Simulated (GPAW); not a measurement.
# Na3P (P6_3/mmc): G0W0 on several meshes in GPAW

Wanted: mesh dependence and cost of G0W0 for Na3P (P6_3/mmc).

Calculated with GPAW 26.7.0; LDA and many-body steps on it, plane waves.

## 1. The structure

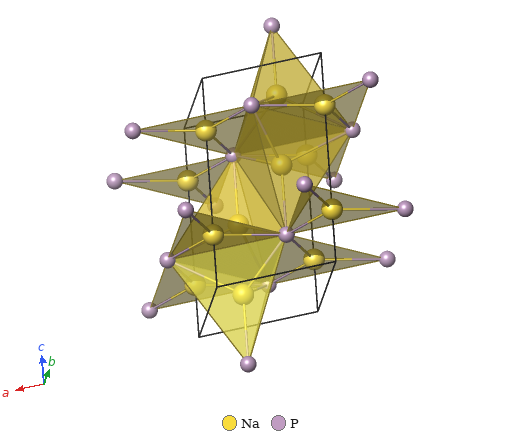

The cell as given, from a free direction (sodium yellow, phosphorus pink). Some periodic images of atoms are drawn too.

Coordinates:

```xyz
8
Lattice="4.9800 0.0000 0.0000 -2.4900 4.3128 0.0000 0.0000 0.0000 8.7970" Properties=species:S:1:pos:R:3 pbc="T T T"
Na    0.0000    0.0000    2.1993
Na    0.0000    0.0000    6.5978
Na    0.0000    2.8752    5.1287
Na    2.4900    1.4376    0.7302
Na    0.0000    2.8752    8.0668
Na    2.4900    1.4376    3.6683
P     0.0000    2.8752    2.1993
P     2.4900    1.4376    6.5978
```

The cell and positions come from the Crystallography Open Database and are kept as given unless a step says otherwise.

## 2. Empty states on the mesh, 3×3×1 mesh, 645 bands

This step: GPAW 26.7.0; DFT, LDA, plane waves, PAW.

The sums over transitions need many empty states on a uniform mesh; this step solves for them.

The input, run.py:

```python
import json
import numpy as np
from gpaw.mpi import world
from gpaw import GPAW

calc = GPAW('gs.gpw').fixed_density(kpts={'size': (3, 3, 1), 'gamma': True},
    parallel={'domain': 1, 'band': 1},
    txt='nscf.txt')
calc.diagonalize_full_hamiltonian(nbands=645)
calc.write('full.gpw', mode='all')
res = {}
kpts = calc.get_ibz_k_points()
res['kpts'] = kpts
res['eigenvalues'] = [calc.get_eigenvalues(kpt=k) for k in range(len(kpts))]
res['n_electrons'] = calc.get_number_of_electrons()

if world.rank == 0:
    with open('result.json', 'w') as f:
        json.dump(res, f, default=lambda x: x.tolist())
```

Run with:

```
$ mpirun -n 3 gpaw python run.py
```

Numbers of over 12 decimals in the logs are rounded to 6 here.

Log:

```text
Diagonalizing LCAO Hamiltonian
Converting LCAO to pw mode
convergence criteria:
- Maximum integral of absolute [eigenst]ate change: 4e-08 eV^2 / valence electron
maximum number of iterations: 100

SCF iterations
|iter     |     time |      energy | eigst |  dens |
|iter:   1|  |             | +0.06 |       |
|iter:   2|  |             | -1.42 |       |
|iter:   3|  |             | -2.74 |       |
[...]
|iter:   9|  |             | -6.75 |       |
|iter:  10|  |             | -7.35 |       |
|iter:  11|  |             | -7.61c|       |
SCF steps: 11
  __  _  _
 | _ |_)|_||  |
 |__||  | ||/\| - 26.7.0

Input parameters:
  mode=PW(ecut=450.000000),
  convergence={'density': 1e-06, 'bands': -3},
  gpts=array([25, 25, 45]),
  kpts=MonkhorstPack(size=(3, 3, 1), gamma=True),
  maxiter=100,
  nbands=36,
  occupations=Occupations(name='fermi-dirac', width=0.001, fixmagmom=False),
  parallel={'domain': 1, 'band': 1},
  xc=XC(name='LDA')
Matrix size: 4129x4129
# Writing to full.gpw (mode='all')
  [... matrices ...]

timing:  # [seconds]
  Total: 62.894  # ━━━━━━━━━━━━━━━━━━━━━━━━━━━━━━━━━━━━━━━━━━━━━━━━━━━━━━━━━━
```

Elapsed: 68 s, on 3 MPI ranks of Arm Neoverse V1, shared host; peak memory 3.8 GiB; 3.4 min of CPU time.

This step gave:

| Quantity | Value |
| --- | --- |
| gap | 0.3344 eV |
| k of the valence top | 0, 0, 0 |
| k of the conduction bottom | 0, 0, 0 |
| least direct gap | 0.3344 eV |
| k points computed | 3 |
| lowest point of the top converged band, above the valence top | 120.7132 eV |

On this mesh the gap is 0.334 eV.

## 3. 3×3×1

G0W0 replaces the xc potential by the self-energy, built once from these orbitals. Only a window of levels is corrected, while the sums run over the empty bands that the input names.

This step: G0W0 on LDA, plane waves, PAW.

The input, run.py:

```python
import json
import numpy as np
from gpaw.mpi import world
from gpaw.response.g0w0 import G0W0

gw = G0W0('full.gpw',
    filename='gw',
    kpts=[0],
    bands=(24, 28),
    ecut=39,
    nbands=104,
    integrate_gamma='WS',
    ppa=True)
gw.calculate()
res = {mode: {k: v for k, v in r.items() if k != 'sigma_eskwn'}
       for mode, r in gw.all_results.items()}

if world.rank == 0:
    with open('result.json', 'w') as f:
        json.dump(res, f, default=lambda x: x.tolist())
```

Run with:

```
$ mpirun -n 4 gpaw python run.py
```

Log:

```text
Using integrator: PointIntegrator
FrequencyGridDescriptor(from 0.000+0.000j to 0.000+27.211j eV, 2 points)
Nonperiodic BCs:  [False False False]
Using integrator: PointIntegrator
FrequencyGridDescriptor(from 0.000+0.000j to 0.000+27.211j eV, 2 points)
Nonperiodic BCs:  [False False False]
  ___  _ _ _
 |   || | | |
 | | || | | |
 |__ ||_____|
 |___|

BZ k-points: Symmetries present (total): 12

  [... matrices ...]
9 k-points: 3 x 3 x 1 Monkhorst-Pack grid
3 k-points in the irreducible part of the Brillouin zone
       k-points in crystal coordinates                weights
   0:     0.00000000    0.00000000    0.00000000          1/9
   1:     0.33333333    0.00000000    0.00000000          6/9
   2:     0.33333333    0.33333333    0.00000000          2/9

Distributing spins, k-points and bands (1 x 1 x 4) over 4 processes
Number of blocks: 1

Quasi particle states:
k-points (IBZ indices): [0]
Band range: (24, 28)
  [... matrices ...]
Computational parameters:
Plane wave cut-off: 39 eV
Number of bands: 104
Coulomb cutoff: None
Broadening: 0.1 eV

fxc modes: GW
Kernel: RPA
Using Godby-Needs plasmon-pole approximation:
  Fitting energy: i*E0, E0 = 1.000 Hartree
Summing all q:

Calculating screened Coulomb potential
No Coulomb truncation
FrequencyGridDescriptor(from 0.000+0.000j to 0.000+27.211j eV, 2 points)
Removing empty qpoint cache files...

Calculating chi0 body with:
    Ground state adapter containing:
    Number of spins: 1
    Number of kpoints: 9
    Number of irreducible kpoints: 3
    Number of completely occupied states: 26
    Number of partially occupied states: 26
    Occupied states memory: 11.157990 M / cpu

    Linear response parametrization:
    q_c: [0.0, 0.0, 0.0]
    Number of frequency points: 2
    Planewave cutoff: 39.0
    Number of bands: 104
    Number of planewaves: 99
    Broadening (eta): 1e-06
    comm.size: 4
    kncomm.size: 4
    blockcomm.size: 1

    Memory estimate of potentially large arrays:
        chi0_wGG: 0.299103 M / cpu
Integrating chi0 body.

Symmetries of q_c:
    Direct symmetries (Uq -> q): 12
    Indirect symmetries (TUq -> q): 0
In total 12 allowed symmetries.

  [... matrices ...]
3 groups of equivalent kpoints. 66.666667% reduction.

Integral kind: response function
Integrating chi0 head and wings.

Symmetries of q_c:
    Direct symmetries (Uq -> q): 12
    Indirect symmetries (TUq -> q): 0
In total 12 allowed symmetries.

  [... matrices ...]
3 groups of equivalent kpoints. 66.666667% reduction.

Integral kind: response function wings

Calculating chi0 body with:
    Ground state adapter containing:
    Number of spins: 1
    Number of kpoints: 9
    Number of irreducible kpoints: 3
    Number of completely occupied states: 26
    Number of partially occupied states: 26
    Occupied states memory: 11.157990 M / cpu

[... the further q-points ...]

Results:
f:      Occupation numbers
eps:     KS-eigenvalues [eV]
vxc:     KS vxc [eV]
exx:     Exact exchange [eV]
sigma:   Self-energies [eV]
dsigma:  Self-energy derivatives
Z:       Renormalization factors
qp:      QP-energies [eV]

k-point 0 (0): (0.000, 0.000, 0.000)                GW
band       f     eps     vxc     exx   sigma  dsigma       Z      qp
                                                                   GW
  24   1.000   1.002 -12.122 -14.129   2.090  -0.369   0.730   1.063
  25   1.000   1.002 -12.122 -14.129   2.089  -0.369   0.730   1.063
  26   0.000   1.336  -9.025  -5.603  -2.880  -0.306   0.766   1.751
  27   0.000   3.291  -9.739  -5.552  -3.348  -0.305   0.766   3.934
```

It took 10 s on 4 MPI ranks; peak memory 1.3 GiB.

This step gave:

```
G0W0 gap on the points computed              : 0.6885 eV
least direct G0W0 gap on the computed points : 0.6885 eV
Z at the valence top                         : 0.7304
Z at the conduction bottom                   : 0.7658
starting gap on the mesh                     : 0.3344 eV
k of the valence top                         : 0, 0, 0
k of the conduction bottom                   : 0, 0, 0
```

The gap on the mesh goes from 0.33 eV to 0.69 eV, a correction of +0.35 eV.

## 4. Empty states on the mesh, 3×3×2 mesh, 114 bands

This step: DFT, LDA, plane waves, PAW.

The input, run.py:

```python
import json
import numpy as np
from gpaw.mpi import world
from gpaw import GPAW

calc = GPAW('gs.gpw').fixed_density(kpts={'size': (3, 3, 2), 'gamma': True},
    nbands=133,
    convergence={'bands': 114},
    txt='nscf.txt')
calc.write('full.gpw', mode='all')
res = {}
kpts = calc.get_ibz_k_points()
res['kpts'] = kpts
res['eigenvalues'] = [calc.get_eigenvalues(kpt=k) for k in range(len(kpts))]
res['n_electrons'] = calc.get_number_of_electrons()

if world.rank == 0:
    with open('result.json', 'w') as f:
        json.dump(res, f, default=lambda x: x.tolist())
```

Run with:

```
$ mpirun -n 4 gpaw python run.py
```

Log:

```text
Diagonalizing LCAO Hamiltonian
Converting LCAO to pw mode
convergence criteria:
- Maximum integral of absolute [eigenst]ate change: 4e-08 eV^2 / valence electron
maximum number of iterations: 100

SCF iterations
|iter     |     time |      energy | eigst |  dens |
|iter:   1|  |             | +3.56 |       |
|iter:   2|  |             | +2.29 |       |
|iter:   3|  |             | +1.15 |       |
[...]
|iter:  10|  |             | -6.10 |       |
|iter:  11|  |             | -6.78 |       |
|iter:  12|  |             | -7.42c|       |
SCF steps: 12
  __  _  _
 | _ |_)|_||  |
 |__||  | ||/\| - 26.7.0

Input parameters:
  mode=PW(ecut=450.000000),
  convergence={'bands': 114},
  gpts=array([25, 25, 45]),
  kpts=MonkhorstPack(size=(3, 3, 2), gamma=True),
  maxiter=100,
  nbands=133,
  occupations=Occupations(name='fermi-dirac', width=0.001, fixmagmom=False),
  parallel={},
  xc=XC(name='LDA')
# Writing to full.gpw (mode='all')
  [... matrices ...]

timing:  # [seconds]
  Total: 0.057  # ━━━━━━━━━━━━━━━━━━━━━━━━━━━━━━━━━━━━━━━━━━━━━━━━━━━━━━━━━━━
```

Elapsed: 24 s, on 4 MPI ranks; peak memory 0.83 GiB.

Numbers from this step:

```
gap                                                           : 0.3344 eV
k of the valence top                                          : 0, 0, 0
k of the conduction bottom                                    : 0, 0, 0
least direct gap                                              : 0.3344 eV
k points computed                                             : 6
lowest point of the top converged band, above the valence top : 28.97 eV
```

On this mesh the gap is 0.334 eV.

## 5. 3×3×2

This step: G0W0 on LDA, plane waves, PAW.

The input, run.py:

```python
import json
import numpy as np
from gpaw.mpi import world
from gpaw.response.g0w0 import G0W0

gw = G0W0('full.gpw',
    filename='gw',
    kpts=[0],
    bands=(24, 28),
    ecut=39,
    nbands=104,
    integrate_gamma='WS',
    ppa=True)
gw.calculate()
res = {mode: {k: v for k, v in r.items() if k != 'sigma_eskwn'}
       for mode, r in gw.all_results.items()}

if world.rank == 0:
    with open('result.json', 'w') as f:
        json.dump(res, f, default=lambda x: x.tolist())
```

Run with:

```
$ mpirun -n 4 gpaw python run.py
```

Log:

```text
Using integrator: PointIntegrator
FrequencyGridDescriptor(from 0.000+0.000j to 0.000+27.211j eV, 2 points)
Nonperiodic BCs:  [False False False]
Using integrator: PointIntegrator
FrequencyGridDescriptor(from 0.000+0.000j to 0.000+27.211j eV, 2 points)
Nonperiodic BCs:  [False False False]
  ___  _ _ _
 |   || | | |
 | | || | | |
 |__ ||_____|
 |___|

BZ k-points: Symmetries present (total): 12

  [... matrices ...]
18 k-points: 3 x 3 x 2 Monkhorst-Pack grid + [0.000000,0.000000,1/4]
6 k-points in the irreducible part of the Brillouin zone
       k-points in crystal coordinates                weights
   0:     0.00000000    0.00000000    0.00000000          1/18
   1:     0.00000000    0.00000000    0.50000000          1/18
   2:     0.33333333    0.00000000    0.00000000          6/18
   3:     0.33333333    0.00000000    0.50000000          6/18
   4:     0.33333333    0.33333333    0.00000000          2/18
   5:     0.33333333    0.33333333    0.50000000          2/18

Distributing spins, k-points and bands (1 x 1 x 4) over 4 processes
Number of blocks: 1

Quasi particle states:
k-points (IBZ indices): [0]
Band range: (24, 28)
  [... matrices ...]
Computational parameters:
Plane wave cut-off: 39 eV
Number of bands: 104
Coulomb cutoff: None
Broadening: 0.1 eV

fxc modes: GW
Kernel: RPA
Using Godby-Needs plasmon-pole approximation:
  Fitting energy: i*E0, E0 = 1.000 Hartree
Summing all q:

Calculating screened Coulomb potential
No Coulomb truncation
FrequencyGridDescriptor(from 0.000+0.000j to 0.000+27.211j eV, 2 points)
Removing empty qpoint cache files...

Calculating chi0 body with:
    Ground state adapter containing:
    Number of spins: 1
    Number of kpoints: 18
    Number of irreducible kpoints: 6
    Number of completely occupied states: 26
    Number of partially occupied states: 26
    Occupied states memory: 11.157990 M / cpu

    Linear response parametrization:
    q_c: [0.0, 0.0, 0.0]
    Number of frequency points: 2
    Planewave cutoff: 39.0
    Number of bands: 104
    Number of planewaves: 99
    Broadening (eta): 1e-06
    comm.size: 4
    kncomm.size: 4
    blockcomm.size: 1

    Memory estimate of potentially large arrays:
        chi0_wGG: 0.299103 M / cpu
Integrating chi0 body.

Symmetries of q_c:
    Direct symmetries (Uq -> q): 12
    Indirect symmetries (TUq -> q): 0
In total 12 allowed symmetries.

  [... matrices ...]
6 groups of equivalent kpoints. 66.666667% reduction.

Integral kind: response function
Integrating chi0 head and wings.

Symmetries of q_c:
    Direct symmetries (Uq -> q): 12
    Indirect symmetries (TUq -> q): 0
In total 12 allowed symmetries.

  [... matrices ...]
6 groups of equivalent kpoints. 66.666667% reduction.

Integral kind: response function wings

Calculating chi0 body with:
    Ground state adapter containing:
    Number of spins: 1
    Number of kpoints: 18
    Number of irreducible kpoints: 6
    Number of completely occupied states: 26
    Number of partially occupied states: 26
    Occupied states memory: 11.157990 M / cpu

[... the further q-points ...]

Results:
f:      Occupation numbers
eps:     KS-eigenvalues [eV]
vxc:     KS vxc [eV]
exx:     Exact exchange [eV]
sigma:   Self-energies [eV]
dsigma:  Self-energy derivatives
Z:       Renormalization factors
qp:      QP-energies [eV]

k-point 0 (0): (0.000, 0.000, 0.000)                GW
band       f     eps     vxc     exx   sigma  dsigma       Z      qp
                                                                   GW
  24   1.000   1.002 -12.122 -14.170   2.080  -0.366   0.732   1.025
  25   1.000   1.002 -12.122 -14.170   2.079  -0.366   0.732   1.025
  26   0.000   1.336  -9.025  -5.793  -2.672  -0.300   0.769   1.766
  27   0.000   3.291  -9.739  -5.560  -3.299  -0.302   0.768   3.967
```

Elapsed: 21 s, on 4 MPI ranks; peak memory 1.3 GiB; 83 s of CPU time.

This step gave:

| Property | Result |
| --- | --- |
| G0W0 gap on the points computed | 0.7411 eV |
| least direct G0W0 gap on the computed points | 0.7411 eV |
| Z at the valence top | 0.7319 |
| Z at the conduction bottom | 0.7694 |
| starting gap on the mesh | 0.3344 eV |
| k of the valence top | 0, 0, 0 |
| k of the conduction bottom | 0, 0, 0 |

Against G0W0 in GPAW (3×3×1 mesh, 104 bands, screening to 39 eV, Godby-Needs plasmon pole), the gap moves by +0.053 eV.

## 6. The runs together

Times are wall times on 4 MPI ranks of Arm Neoverse V1, shared host, good to a factor of about two.

```tsv
run	mesh	bands	screening cutoff (eV)	DFT gap (eV)	gap on the mesh (eV)	direct (eV)	time
3×3×1	3×3×1	104	39	0.334	0.688	0.688	10 s
3×3×2	3×3×2	104	39	0.334	0.741	0.741	21 s
```

## 7. Outcome

```json
{
  "3×3×1": "0.688 eV",
  "3×3×2": "0.741 eV",
  "known limits": "not at the basis limit; coarse k mesh"
}
```

What this shows: 3×3×2: +0.053 eV against 3×3×1. Bands and cutoff are finite, so the gap is not at the basis limit. The miss can reach some tenths of an eV and take either sign; the mesh is an error of its own. These stock PAW sets were not made for GW. In the G0W0 runs levels were corrected at 1 k point alone, so a gap called «on the mesh» is the least over those, and an edge elsewhere would be missed. The 3×3×1 mesh is coarse for this cell, which bears on the long-range parts of exchange and screening. Mesh or cutoff lie under what a gap needs, so these runs test behaviour and cost; their gaps are not to be quoted.

[Paths, hosts, dates, memory and timing lines, banners, echoed tables and standing remarks are left out of the program output.]

[Logs are printed without paths, hosts, clocks, repeated set-up lines and the standing remarks that a program may print on its own settings, such as how far it seeks lower states.]

[Runs of the session that timed out or met a known fault of the program may be left out.]

[Hosts, paths, dates, database ids (printed as entryN), source tags and the programs' standing remarks are cut or masked in the printed files.]
